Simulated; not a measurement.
# Bands of Se along high-symmetry lines by PBE, RPBE and r²SCAN

Selenium (Se), trigonal, space group P3₁21 (No. 152), a = 4.522 Å and c = 5.045 Å. The same cell and path were run with PBE, RPBE and r²SCAN. Each set has its zero at its own valence-band top.

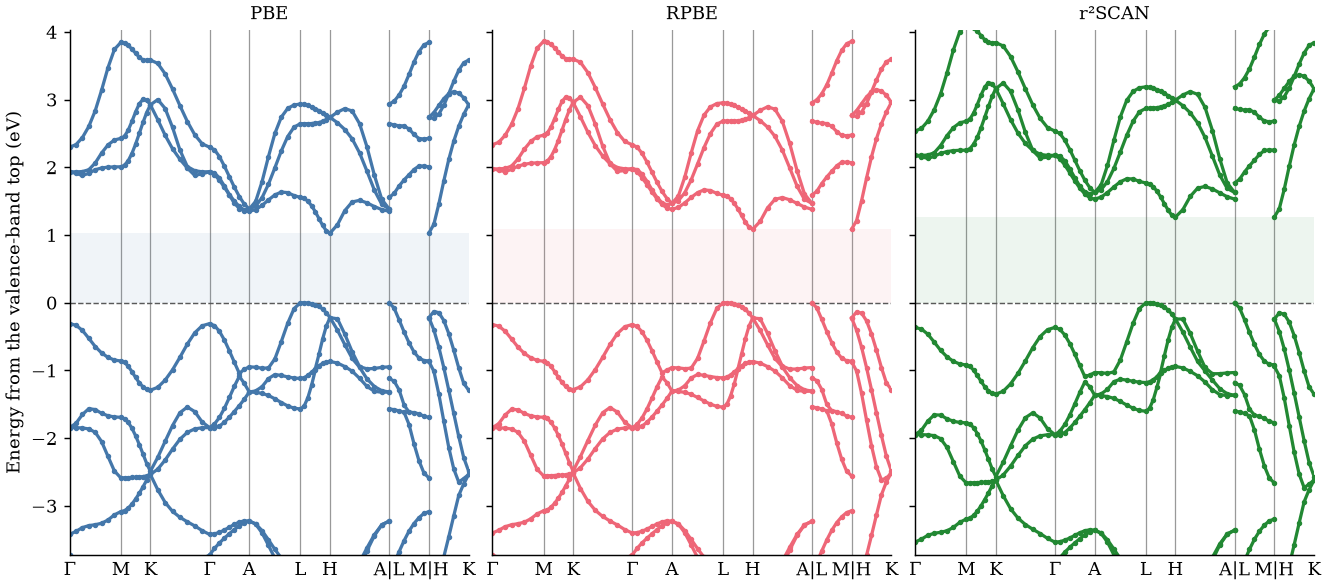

```
functional  gap on the path (eV)  smallest vertical gap (eV)  valence top  conduction bottom
       PBE                  1.03                        1.21            L                  H
      RPBE                  1.09                        1.27            L                  H
    r²SCAN                  1.27                        1.46            L                  H
```

r²SCAN gives the widest gap on this path, 1.27 eV, and PBE the narrowest, 1.03 eV: 0.24 eV apart. Both band edges stay at the same points. Spin–orbit coupling isn't included.

Unless a measurement is named, the values are calculated.

What the underlying runs cost (Se, 3 atoms, k-mesh 9×9×6), all on 2 threads of AMD EPYC 9R45 (Zen 5), shared host:

| run | level | cutoff | dense mesh | wall time |
| --- | --- | --- | --- | --- |
| cell relaxation | PBE | 420 eV | – | 4.3 s |
| SCF, dense-mesh levels and bands, from a saved state | PBE | 420 eV | 18×18×12 | 13 s |
| SCF | r2SCAN | 500 eV | – | 5 s |
| SCF, dense-mesh levels and bands, from a saved state | r2SCAN | 500 eV | 18×18×10 | 18 s |
| SCF | RPBE | 420 eV | – | 2.5 s |
| SCF, dense-mesh levels and bands, from a saved state | RPBE | 420 eV | 18×18×12 | 13 s |
